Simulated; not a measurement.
# GaH3+ (doublet): PBE, revPBE, r2SCAN, PBE0 over a scan of the angle H3–Ga1–H4, aug-cc-pVDZ

How well do these functionals follow the top wave-function level for GaH3+ (doublet) over a scan of the angle H3–Ga1–H4?

The runs use an electronic-structure code, Gaussian basis; aug-cc-pVDZ, all electrons in the functionals.

To be run: PBE, revPBE, r2SCAN, PBE0, at 67.9°; 91.6°; 102.3°; 125.4°; 143.7°; 160.8°; 170.9°; 180.0°.

21 further runs of the same task are left out: 7 for a known fault of the program, 10 that didn't finish, 4 set aside as unsound or not needed.

## 1. What is computed

The geometry derives from a PBE0/def2-TZVP stationary point (not a proven minimum). One angle is set to the value named; bond lengths are kept. No spin-orbit coupling is included. The filled d shell of Ga may be among the frozen orbitals whatever the setting's name suggests; the logs give the count.

4 atoms, charge 1, spin multiplicity 2.

Atoms are counted from 1 here; the program's logs count them from 0.

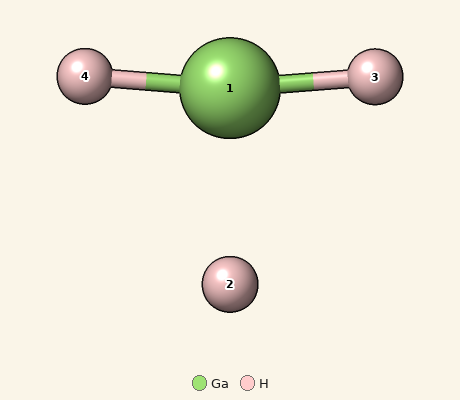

The geometry (gallium green, hydrogen pink); atoms are numbered from 1 in the order of the file.

No dispersion term is added.

The geometry shown and the zero of energy belong to the point 170.9°. The yardstick, FCI, and other wave-function levels (R restricted, U unrestricted, valence and pair active spaces) come from earlier runs.

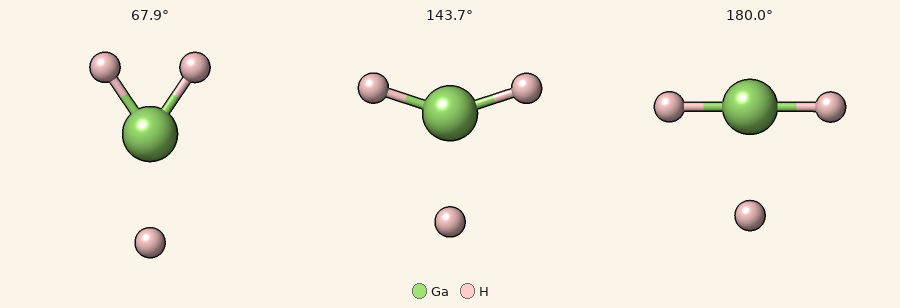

Three points of the scan; sticks are drawn by distance.

## 2. PBE, 67.9°

Input file in.yaml:

```yaml
crystal:
  periodic: [false, false, false]
  atoms:
    - {symbol: Ga, position_ang: [0.000000, -0.006500, 0.000000]}
    - {symbol: H, position_ang: [0.000000, -2.079091, 0.000000]}
    - {symbol: H, position_ang: [0.000000, 1.264369, -0.855599]}
    - {symbol: H, position_ang: [0.000000, 1.264369, 0.855599]}
basis:
  gaussian: {orbitals: aug-cc-pVDZ}
total_charge: 1
magnetization: {spin_polarized: true, initial_magnetization: 1}
hamiltonian: {xc: {name: PBE}}
output: {orbitals: {seedname: orbitals}}
```

On the command line:

```bash
dft run in.yaml --threads 1 --pin off --events-out ev --progress --plain --max-ram 2393MiB
```

The program printed, shortened:

```text
Functional definition: PBE
  name "PBE"
  cite "Perdew, Burke & Ernzerhof, Phys. Rev. Lett. 77, 3865 (1996) doi:10.1103/PhysRevLett.77.3865"
  parent pbe
[...]
640 factors; their error is unknown
[...]
mean field -52405.19266799 eV, -1925.8553090334 hartree, gradient 1.4e-5 eV, S^2 0.765735; 3 other end points of the search recorded, 0 dependent functions left out
reference -52405.19270082 eV, -1925.8553102396 hartree; 17, 16 occupied and 46, 47 virtual orbitals, 640 factors
Total energy: -52405.19270082 eV, -1925.8553102396 hartree
```

Run time: 9 s. Hardware: 1 thread of Intel Xeon at 2.50GHz, shared host.

From the report: ⟨S²⟩ of the determinant 0.766 (pure doublet: 0.75).

## 3. PBE, 91.6°

Input file in.yaml:

```yaml
crystal:
  periodic: [false, false, false]
  atoms:
    - {symbol: Ga, position_ang: [0.000000, -0.000881, 0.000000]}
    - {symbol: H, position_ang: [0.000000, -2.073472, 0.000000]}
    - {symbol: H, position_ang: [0.000000, 1.067206, -1.098338]}
    - {symbol: H, position_ang: [0.000000, 1.067206, 1.098338]}
basis:
  gaussian: {orbitals: aug-cc-pVDZ}
total_charge: 1
magnetization: {spin_polarized: true, initial_magnetization: 1}
hamiltonian: {xc: {name: PBE}}
output: {orbitals: {seedname: orbitals}}
```

Launched as before.

The program printed, shortened:

```text
Functional definition: PBE
  name "PBE"
  cite "Perdew, Burke & Ernzerhof, Phys. Rev. Lett. 77, 3865 (1996) doi:10.1103/PhysRevLett.77.3865"
  parent pbe
[...]
640 factors; their error is unknown
[...]
mean field -52405.08515847 eV, -1925.8513581311 hartree, gradient 1.0e-5 eV, S^2 0.755463; 7 other end points of the search recorded, 0 dependent functions left out
reference -52405.08519122 eV, -1925.8513593347 hartree; 17, 16 occupied and 46, 47 virtual orbitals, 640 factors
Total energy: -52405.08519122 eV, -1925.8513593347 hartree
```

Run time: 14 s. Hardware: 1 thread of Intel Xeon at 2.50GHz, shared host.

From the report: ⟨S²⟩ of the determinant 0.755 (pure doublet: 0.75).

## 4. PBE, 102.3°

Input file in.yaml:

```yaml
crystal:
  periodic: [false, false, false]
  atoms:
    - {symbol: Ga, position_ang: [0.000000, 0.002086, 0.000000]}
    - {symbol: H, position_ang: [0.000000, -2.070505, 0.000000]}
    - {symbol: H, position_ang: [0.000000, 0.963112, -1.193142]}
    - {symbol: H, position_ang: [0.000000, 0.963112, 1.193142]}
basis:
  gaussian: {orbitals: aug-cc-pVDZ}
total_charge: 1
magnetization: {spin_polarized: true, initial_magnetization: 1}
hamiltonian: {xc: {name: PBE}}
output: {orbitals: {seedname: orbitals}}
```

Same command.

The program printed, shortened:

```text
Functional definition: PBE
  name "PBE"
  cite "Perdew, Burke & Ernzerhof, Phys. Rev. Lett. 77, 3865 (1996) doi:10.1103/PhysRevLett.77.3865"
  parent pbe
[...]
640 factors; their error is unknown
[...]
mean field -52405.29496853 eV, -1925.8590685088 hartree, gradient 5.2e-6 eV, S^2 0.753358; 4 other end points of the search recorded, 0 dependent functions left out
reference -52405.29500046 eV, -1925.8590696823 hartree; 17, 16 occupied and 46, 47 virtual orbitals, 640 factors
Total energy: -52405.29500046 eV, -1925.8590696823 hartree
```

Wall time 8 s (1 thread of Intel Xeon at 2.50GHz, shared host).

From the report: ⟨S²⟩ of the determinant 0.753 (pure doublet: 0.75).

## 5. PBE, 125.4°

Input file in.yaml:

```yaml
crystal:
  periodic: [false, false, false]
  atoms:
    - {symbol: Ga, position_ang: [0.000000, 0.009245, 0.000000]}
    - {symbol: H, position_ang: [0.000000, -2.063346, 0.000000]}
    - {symbol: H, position_ang: [0.000000, 0.711916, -1.361400]}
    - {symbol: H, position_ang: [0.000000, 0.711916, 1.361400]}
basis:
  gaussian: {orbitals: aug-cc-pVDZ}
total_charge: 1
magnetization: {spin_polarized: true, initial_magnetization: 1}
hamiltonian: {xc: {name: PBE}}
output: {orbitals: {seedname: orbitals}}
```

Launched as before.

The program printed, shortened:

```text
Functional definition: PBE
  name "PBE"
  cite "Perdew, Burke & Ernzerhof, Phys. Rev. Lett. 77, 3865 (1996) doi:10.1103/PhysRevLett.77.3865"
  parent pbe
[...]
640 factors; their error is unknown
[...]
mean field -52406.06195756 eV, -1925.8872548359 hartree, gradient 5.4e-5 eV, S^2 0.752548; 3 other end points of the search recorded, 0 dependent functions left out
reference -52406.06198990 eV, -1925.8872560241 hartree; 17, 16 occupied and 46, 47 virtual orbitals, 640 factors
Total energy: -52406.06198990 eV, -1925.8872560241 hartree
```

It took 7.5 s on 1 thread of Intel Xeon at 2.50GHz, shared host.

From the report: ⟨S²⟩ of the determinant 0.753 (pure doublet: 0.75).

## 6. PBE, 143.7°

Input file in.yaml:

```yaml
crystal:
  periodic: [false, false, false]
  atoms:
    - {symbol: Ga, position_ang: [0.000000, 0.015492, 0.000000]}
    - {symbol: H, position_ang: [0.000000, -2.057099, 0.000000]}
    - {symbol: H, position_ang: [0.000000, 0.492732, -1.455816]}
    - {symbol: H, position_ang: [0.000000, 0.492732, 1.455816]}
basis:
  gaussian: {orbitals: aug-cc-pVDZ}
total_charge: 1
magnetization: {spin_polarized: true, initial_magnetization: 1}
hamiltonian: {xc: {name: PBE}}
output: {orbitals: {seedname: orbitals}}
```

Same command.

The program printed, shortened:

```text
Functional definition: PBE
  name "PBE"
  cite "Perdew, Burke & Ernzerhof, Phys. Rev. Lett. 77, 3865 (1996) doi:10.1103/PhysRevLett.77.3865"
  parent pbe
[...]
640 factors; their error is unknown
[...]
mean field -52406.42643993 eV, -1925.9006493159 hartree, gradient 5.9e-5 eV, S^2 0.752078; 0 other end points of the search recorded, 0 dependent functions left out
reference -52406.42647392 eV, -1925.9006505650 hartree; 17, 16 occupied and 46, 47 virtual orbitals, 640 factors
Total energy: -52406.42647392 eV, -1925.9006505650 hartree
```

Run time: 3.6 s. Hardware: 1 thread of Intel Xeon at 2.50GHz, shared host.

From the report: ⟨S²⟩ of the determinant 0.752 (pure doublet: 0.75).

## 7. PBE, 160.8°

Input file in.yaml:

```yaml
crystal:
  periodic: [false, false, false]
  atoms:
    - {symbol: Ga, position_ang: [0.000000, 0.021637, 0.000000]}
    - {symbol: H, position_ang: [0.000000, -2.050954, 0.000000]}
    - {symbol: H, position_ang: [0.000000, 0.277134, -1.510589]}
    - {symbol: H, position_ang: [0.000000, 0.277134, 1.510589]}
basis:
  gaussian: {orbitals: aug-cc-pVDZ}
total_charge: 1
magnetization: {spin_polarized: true, initial_magnetization: 1}
hamiltonian: {xc: {name: PBE}}
output: {orbitals: {seedname: orbitals}}
```

Same command.

The program printed, shortened:

```text
Functional definition: PBE
  name "PBE"
  cite "Perdew, Burke & Ernzerhof, Phys. Rev. Lett. 77, 3865 (1996) doi:10.1103/PhysRevLett.77.3865"
  parent pbe
[...]
640 factors; their error is unknown
[...]
mean field -52406.59797796 eV, -1925.9069532222 hartree, gradient 1.1e-5 eV, S^2 0.751795; 0 other end points of the search recorded, 0 dependent functions left out
reference -52406.59801350 eV, -1925.9069545283 hartree; 17, 16 occupied and 46, 47 virtual orbitals, 640 factors
Total energy: -52406.59801350 eV, -1925.9069545283 hartree
```

It took 3.5 s on 1 thread of Intel Xeon at 2.50GHz, shared host.

From the report: ⟨S²⟩ of the determinant 0.752 (pure doublet: 0.75).

## 8. PBE, 170.9°

Input file in.yaml:

```yaml
crystal:
  periodic: [false, false, false]
  atoms:
    - {symbol: Ga, position_ang: [0.000000, 0.025333, 0.000000]}
    - {symbol: H, position_ang: [0.000000, -2.047258, 0.000000]}
    - {symbol: H, position_ang: [0.000000, 0.147438, -1.527170]}
    - {symbol: H, position_ang: [0.000000, 0.147438, 1.527170]}
basis:
  gaussian: {orbitals: aug-cc-pVDZ}
total_charge: 1
magnetization: {spin_polarized: true, initial_magnetization: 1}
hamiltonian: {xc: {name: PBE}}
output: {orbitals: {seedname: orbitals}}
```

Launched as before.

The program printed, shortened:

```text
Functional definition: PBE
  name "PBE"
  cite "Perdew, Burke & Ernzerhof, Phys. Rev. Lett. 77, 3865 (1996) doi:10.1103/PhysRevLett.77.3865"
  parent pbe
[...]
640 factors; their error is unknown
[...]
mean field -52406.62433717 eV, -1925.9079219050 hartree, gradient 7.2e-5 eV, S^2 0.751727; 0 other end points of the search recorded, 0 dependent functions left out
reference -52406.62437345 eV, -1925.9079232385 hartree; 17, 16 occupied and 46, 47 virtual orbitals, 640 factors
Total energy: -52406.62437345 eV, -1925.9079232385 hartree
```

Run time: 3 s. Hardware: 1 thread of Intel Xeon at 2.50GHz, shared host.

From the report: ⟨S²⟩ of the determinant 0.752 (pure doublet: 0.75).

## 9. PBE, 180.0°

Input file in.yaml:

```yaml
crystal:
  periodic: [false, false, false]
  atoms:
    - {symbol: Ga, position_ang: [0.000000, 0.028717, 0.000000]}
    - {symbol: H, position_ang: [0.000000, -2.043874, 0.000000]}
    - {symbol: H, position_ang: [0.000000, 0.028717, -1.532044]}
    - {symbol: H, position_ang: [0.000000, 0.028717, 1.532044]}
basis:
  gaussian: {orbitals: aug-cc-pVDZ}
total_charge: 1
magnetization: {spin_polarized: true, initial_magnetization: 1}
hamiltonian: {xc: {name: PBE}}
output: {orbitals: {seedname: orbitals}}
```

Launched as before.

The program printed, shortened:

```text
Functional definition: PBE
  name "PBE"
  cite "Perdew, Burke & Ernzerhof, Phys. Rev. Lett. 77, 3865 (1996) doi:10.1103/PhysRevLett.77.3865"
  parent pbe
[...]
640 factors; their error is unknown
[...]
mean field -52406.60126026 eV, -1925.9070738445 hartree, gradient 6.5e-5 eV, S^2 0.751761; 0 other end points of the search recorded, 0 dependent functions left out
reference -52406.60129691 eV, -1925.9070751912 hartree; 17, 16 occupied and 46, 47 virtual orbitals, 640 factors
Total energy: -52406.60129691 eV, -1925.9070751912 hartree
```

Run time: 3.9 s. Hardware: 1 thread of Intel Xeon at 2.50GHz, shared host.

From the report: ⟨S²⟩ of the determinant 0.752 (pure doublet: 0.75).

From 170.9°: +0.5 kcal/mol.

## 10. revPBE, 67.9°

Input file in.yaml:

```yaml
crystal:
  periodic: [false, false, false]
  atoms:
    - {symbol: Ga, position_ang: [0.000000, -0.006500, 0.000000]}
    - {symbol: H, position_ang: [0.000000, -2.079091, 0.000000]}
    - {symbol: H, position_ang: [0.000000, 1.264369, -0.855599]}
    - {symbol: H, position_ang: [0.000000, 1.264369, 0.855599]}
basis:
  gaussian: {orbitals: aug-cc-pVDZ}
total_charge: 1
magnetization: {spin_polarized: true, initial_magnetization: 1}
hamiltonian: {xc: {name: revPBE}}
```

Same command.

The program printed, shortened:

```text
Functional definition: revPBE
  name "revPBE"
  cite "Zhang & Yang, Phys. Rev. Lett. 80, 890 (1998) doi:10.1103/PhysRevLett.80.890"
  cite "Perdew, Burke & Ernzerhof, Phys. Rev. Lett. 77, 3865 (1996) doi:10.1103/PhysRevLett.77.3865"
[...]
640 factors; their error is unknown
[...]
mean field -52409.67279962 eV, -1926.0199508340 hartree, gradient 1.2e-5 eV, S^2 0.765598; 3 other end points of the search recorded, 0 dependent functions left out
reference -52409.67284093 eV, -1926.0199523521 hartree; 17, 16 occupied and 46, 47 virtual orbitals, 640 factors
Total energy: -52409.67284093 eV, -1926.0199523521 hartree
```

Run time: 7.5 s. Hardware: 1 thread of Intel Xeon at 2.50GHz, shared host.

From the report: ⟨S²⟩ of the determinant 0.766 (pure doublet: 0.75).

## 11. revPBE, 91.6°

Input file in.yaml:

```yaml
crystal:
  periodic: [false, false, false]
  atoms:
    - {symbol: Ga, position_ang: [0.000000, -0.000881, 0.000000]}
    - {symbol: H, position_ang: [0.000000, -2.073472, 0.000000]}
    - {symbol: H, position_ang: [0.000000, 1.067206, -1.098338]}
    - {symbol: H, position_ang: [0.000000, 1.067206, 1.098338]}
basis:
  gaussian: {orbitals: aug-cc-pVDZ}
total_charge: 1
magnetization: {spin_polarized: true, initial_magnetization: 1}
hamiltonian: {xc: {name: revPBE}}
```

Same command.

The program printed, shortened:

```text
Functional definition: revPBE
  name "revPBE"
  cite "Zhang & Yang, Phys. Rev. Lett. 80, 890 (1998) doi:10.1103/PhysRevLett.80.890"
  cite "Perdew, Burke & Ernzerhof, Phys. Rev. Lett. 77, 3865 (1996) doi:10.1103/PhysRevLett.77.3865"
[...]
640 factors; their error is unknown
[...]
mean field -52409.57292132 eV, -1926.0162803741 hartree, gradient 1.7e-5 eV, S^2 0.755411; 8 other end points of the search recorded, 0 dependent functions left out
reference -52409.57296243 eV, -1926.0162818848 hartree; 17, 16 occupied and 46, 47 virtual orbitals, 640 factors
Total energy: -52409.57296243 eV, -1926.0162818848 hartree
```

Wall time 16 s (1 thread of Intel Xeon at 2.50GHz, shared host).

From the report: ⟨S²⟩ of the determinant 0.755 (pure doublet: 0.75).

## 12. revPBE, 102.3°

Input file in.yaml:

```yaml
crystal:
  periodic: [false, false, false]
  atoms:
    - {symbol: Ga, position_ang: [0.000000, 0.002086, 0.000000]}
    - {symbol: H, position_ang: [0.000000, -2.070505, 0.000000]}
    - {symbol: H, position_ang: [0.000000, 0.963112, -1.193142]}
    - {symbol: H, position_ang: [0.000000, 0.963112, 1.193142]}
basis:
  gaussian: {orbitals: aug-cc-pVDZ}
total_charge: 1
magnetization: {spin_polarized: true, initial_magnetization: 1}
hamiltonian: {xc: {name: revPBE}}
```

The command is unchanged.

The program printed, shortened:

```text
Functional definition: revPBE
  name "revPBE"
  cite "Zhang & Yang, Phys. Rev. Lett. 80, 890 (1998) doi:10.1103/PhysRevLett.80.890"
  cite "Perdew, Burke & Ernzerhof, Phys. Rev. Lett. 77, 3865 (1996) doi:10.1103/PhysRevLett.77.3865"
[...]
640 factors; their error is unknown
[...]
mean field -52409.78136720 eV, -1926.0239406189 hartree, gradient 5.9e-6 eV, S^2 0.753425; 4 other end points of the search recorded, 0 dependent functions left out
reference -52409.78140643 eV, -1926.0239420607 hartree; 17, 16 occupied and 46, 47 virtual orbitals, 640 factors
Total energy: -52409.78140643 eV, -1926.0239420607 hartree
```

It took 8 s on 1 thread of Intel Xeon at 2.50GHz, shared host.

From the report: ⟨S²⟩ of the determinant 0.753 (pure doublet: 0.75).

## 13. revPBE, 125.4°

Input file in.yaml:

```yaml
crystal:
  periodic: [false, false, false]
  atoms:
    - {symbol: Ga, position_ang: [0.000000, 0.009245, 0.000000]}
    - {symbol: H, position_ang: [0.000000, -2.063346, 0.000000]}
    - {symbol: H, position_ang: [0.000000, 0.711916, -1.361400]}
    - {symbol: H, position_ang: [0.000000, 0.711916, 1.361400]}
basis:
  gaussian: {orbitals: aug-cc-pVDZ}
total_charge: 1
magnetization: {spin_polarized: true, initial_magnetization: 1}
hamiltonian: {xc: {name: revPBE}}
```

Launched as before.

The program printed, shortened:

```text
Functional definition: revPBE
  name "revPBE"
  cite "Zhang & Yang, Phys. Rev. Lett. 80, 890 (1998) doi:10.1103/PhysRevLett.80.890"
  cite "Perdew, Burke & Ernzerhof, Phys. Rev. Lett. 77, 3865 (1996) doi:10.1103/PhysRevLett.77.3865"
[...]
640 factors; their error is unknown
[...]
mean field -52410.54934032 eV, -1926.0521631103 hartree, gradient 8.3e-6 eV, S^2 0.752621; 3 other end points of the search recorded, 0 dependent functions left out
reference -52410.54938037 eV, -1926.0521645824 hartree; 17, 16 occupied and 46, 47 virtual orbitals, 640 factors
Total energy: -52410.54938037 eV, -1926.0521645824 hartree
```

It took 6.5 s on 1 thread of Intel Xeon at 2.50GHz, shared host.

From the report: ⟨S²⟩ of the determinant 0.753 (pure doublet: 0.75).

## 14. revPBE, 143.7°

Input file in.yaml:

```yaml
crystal:
  periodic: [false, false, false]
  atoms:
    - {symbol: Ga, position_ang: [0.000000, 0.015492, 0.000000]}
    - {symbol: H, position_ang: [0.000000, -2.057099, 0.000000]}
    - {symbol: H, position_ang: [0.000000, 0.492732, -1.455816]}
    - {symbol: H, position_ang: [0.000000, 0.492732, 1.455816]}
basis:
  gaussian: {orbitals: aug-cc-pVDZ}
total_charge: 1
magnetization: {spin_polarized: true, initial_magnetization: 1}
hamiltonian: {xc: {name: revPBE}}
```

Launched as before.

The program printed, shortened:

```text
Functional definition: revPBE
  name "revPBE"
  cite "Zhang & Yang, Phys. Rev. Lett. 80, 890 (1998) doi:10.1103/PhysRevLett.80.890"
  cite "Perdew, Burke & Ernzerhof, Phys. Rev. Lett. 77, 3865 (1996) doi:10.1103/PhysRevLett.77.3865"
[...]
640 factors; their error is unknown
[...]
mean field -52410.91411244 eV, -1926.0655682387 hartree, gradient 6.4e-5 eV, S^2 0.752159; 0 other end points of the search recorded, 0 dependent functions left out
reference -52410.91415480 eV, -1926.0655697954 hartree; 17, 16 occupied and 46, 47 virtual orbitals, 640 factors
Total energy: -52410.91415480 eV, -1926.0655697954 hartree
```

Run time: 3.6 s. Hardware: 1 thread of Intel Xeon at 2.50GHz, shared host.

From the report: ⟨S²⟩ of the determinant 0.752 (pure doublet: 0.75).

## 15. revPBE, 160.8°

Input file in.yaml:

```yaml
crystal:
  periodic: [false, false, false]
  atoms:
    - {symbol: Ga, position_ang: [0.000000, 0.021637, 0.000000]}
    - {symbol: H, position_ang: [0.000000, -2.050954, 0.000000]}
    - {symbol: H, position_ang: [0.000000, 0.277134, -1.510589]}
    - {symbol: H, position_ang: [0.000000, 0.277134, 1.510589]}
basis:
  gaussian: {orbitals: aug-cc-pVDZ}
total_charge: 1
magnetization: {spin_polarized: true, initial_magnetization: 1}
hamiltonian: {xc: {name: revPBE}}
```

The command is unchanged.

The program printed, shortened:

```text
Functional definition: revPBE
  name "revPBE"
  cite "Zhang & Yang, Phys. Rev. Lett. 80, 890 (1998) doi:10.1103/PhysRevLett.80.890"
  cite "Perdew, Burke & Ernzerhof, Phys. Rev. Lett. 77, 3865 (1996) doi:10.1103/PhysRevLett.77.3865"
[...]
640 factors; their error is unknown
[...]
mean field -52411.08557339 eV, -1926.0718693124 hartree, gradient 1.2e-5 eV, S^2 0.751889; 0 other end points of the search recorded, 0 dependent functions left out
reference -52411.08561788 eV, -1926.0718709475 hartree; 17, 16 occupied and 46, 47 virtual orbitals, 640 factors
Total energy: -52411.08561788 eV, -1926.0718709475 hartree
```

It took 3.7 s on 1 thread of Intel Xeon at 2.50GHz, shared host.

From the report: ⟨S²⟩ of the determinant 0.752 (pure doublet: 0.75).

## 16. revPBE, 170.9°

Input file in.yaml:

```yaml
crystal:
  periodic: [false, false, false]
  atoms:
    - {symbol: Ga, position_ang: [0.000000, 0.025333, 0.000000]}
    - {symbol: H, position_ang: [0.000000, -2.047258, 0.000000]}
    - {symbol: H, position_ang: [0.000000, 0.147438, -1.527170]}
    - {symbol: H, position_ang: [0.000000, 0.147438, 1.527170]}
basis:
  gaussian: {orbitals: aug-cc-pVDZ}
total_charge: 1
magnetization: {spin_polarized: true, initial_magnetization: 1}
hamiltonian: {xc: {name: revPBE}}
```

Same command.

The program printed, shortened:

```text
Functional definition: revPBE
  name "revPBE"
  cite "Zhang & Yang, Phys. Rev. Lett. 80, 890 (1998) doi:10.1103/PhysRevLett.80.890"
  cite "Perdew, Burke & Ernzerhof, Phys. Rev. Lett. 77, 3865 (1996) doi:10.1103/PhysRevLett.77.3865"
[...]
640 factors; their error is unknown
[...]
mean field -52411.11157271 eV, -1926.0728247696 hartree, gradient 9.4e-6 eV, S^2 0.751832; 0 other end points of the search recorded, 0 dependent functions left out
reference -52411.11161821 eV, -1926.0728264417 hartree; 17, 16 occupied and 46, 47 virtual orbitals, 640 factors
Total energy: -52411.11161821 eV, -1926.0728264417 hartree
```

It took 3 s on 1 thread of Intel Xeon at 2.50GHz, shared host.

From the report: ⟨S²⟩ of the determinant 0.752 (pure doublet: 0.75).

## 17. revPBE, 180.0°

Input file in.yaml:

```yaml
crystal:
  periodic: [false, false, false]
  atoms:
    - {symbol: Ga, position_ang: [0.000000, 0.028717, 0.000000]}
    - {symbol: H, position_ang: [0.000000, -2.043874, 0.000000]}
    - {symbol: H, position_ang: [0.000000, 0.028717, -1.532044]}
    - {symbol: H, position_ang: [0.000000, 0.028717, 1.532044]}
basis:
  gaussian: {orbitals: aug-cc-pVDZ}
total_charge: 1
magnetization: {spin_polarized: true, initial_magnetization: 1}
hamiltonian: {xc: {name: revPBE}}
```

The command is unchanged.

The program printed, shortened:

```text
Functional definition: revPBE
  name "revPBE"
  cite "Zhang & Yang, Phys. Rev. Lett. 80, 890 (1998) doi:10.1103/PhysRevLett.80.890"
  cite "Perdew, Burke & Ernzerhof, Phys. Rev. Lett. 77, 3865 (1996) doi:10.1103/PhysRevLett.77.3865"
[...]
640 factors; their error is unknown
[...]
mean field -52411.08781435 eV, -1926.0719516661 hartree, gradient 6.6e-5 eV, S^2 0.751884; 0 other end points of the search recorded, 0 dependent functions left out
reference -52411.08786034 eV, -1926.0719533561 hartree; 17, 16 occupied and 46, 47 virtual orbitals, 640 factors
Total energy: -52411.08786034 eV, -1926.0719533561 hartree
```

Run time: 3.3 s. Hardware: 1 thread of Intel Xeon at 2.50GHz, shared host.

From the report: ⟨S²⟩ of the determinant 0.752 (pure doublet: 0.75).

From 170.9°: +0.5 kcal/mol.

(Continued in part 2 of 3.)
